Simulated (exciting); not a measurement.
Consider MgTe, space group F-43m.

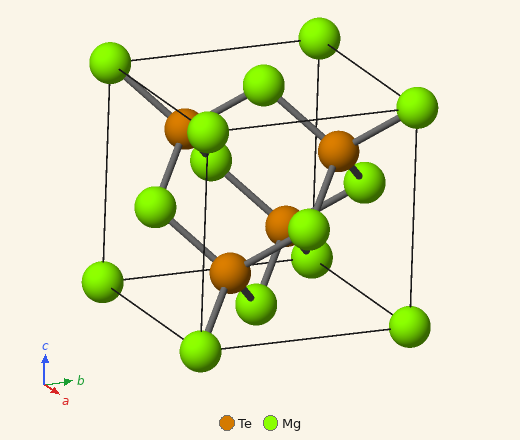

The structure (tellurium orange, magnesium green). Bonds to atoms that aren't drawn are left out. Some periodic images of atoms are drawn too.

```xyz
2
Lattice="0.0000 3.2320 3.2320 3.2320 0.0000 3.2320 3.2320 3.2320 0.0000" Properties=species:S:1:pos:R:3 pbc="T T T"
Te    1.6160    1.6160    1.6160
Mg    0.0000    0.0000    0.0000
```

Absorber: atom 1, with 4 Mg at 2.80 Å (tetrahedral, site symmetry -43m). Method: exciting, all-electron LAPW+lo, PBEsol, exchange and screened direct term (singlet BSE), 4×4×4 shifted k points, 25 conduction bands, |G+q| up to 3 bohr⁻¹ (2 in the exchange term), full RPA screening with nempty = 50, Lorentzian half width 1.48 eV.

Q: What does the Te L₃ spectrum look like, and is there a bound core exciton?

Bound core exciton? Undecided on this mesh: the first bright state (over 5 % of the brightest) lies at -0.16 eV from the Kohn–Sham onset and at -0.74 eV from the lowest bare transition of its own mesh. Maxima (height): 1.8 eV (0.85) and 8.7 eV (1.00).

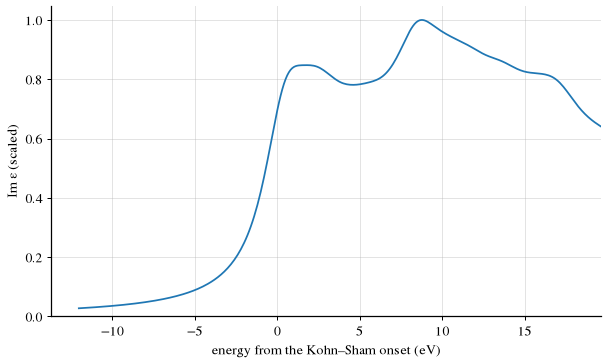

Energy from the Kohn–Sham onset, core level to the lowest empty state found on the meshes used; Im ε in relative units.

A mesh of 64 points doesn't converge binding energies, and fine structure above the first lines is partly noise of the mesh. The kernel cutoff is low for a compact core orbital, so the effect of exchange is a lower bound. The zero comes from the unshifted 4×4×4 ground-state mesh; it is exact only where the band minimum lies on that mesh. The conduction states carry no spin here, so the exchange coupling to the spinor core hole is only partly held. This core level is treated alone, with no coupling to its spin–orbit partner. The structure is a Materials Project entry, computed there, and may be a hypothetical form.

Wall times in the study that this comes from, which may hold more runs than are used here (exciting, PBEsol, LAPW, MgTe, 2 atoms, k-mesh 4×4×4), all on 4 MPI ranks of Intel Xeon at 2.70GHz, shared host:

| run | empty bands | runs | wall time |
| --- | --- | --- | --- |
| SCF | – | 2 | 18 s each |
| core-level BSE | 25 | 1 | 17 min |

Each time is that of one step. Some steps read the files of earlier runs, which need not all be listed here.

[Banner, clock and machine lines of the logs are left out without a mark of their own.]

[Logs are printed without paths, hosts, clocks, repeated set-up lines and the standing remarks that a program may print on its own settings, such as how far it seeks lower states.]

[Hosts, paths, dates, database ids (printed as entryN), source tags and the programs' standing remarks are cut or masked in the printed files.]
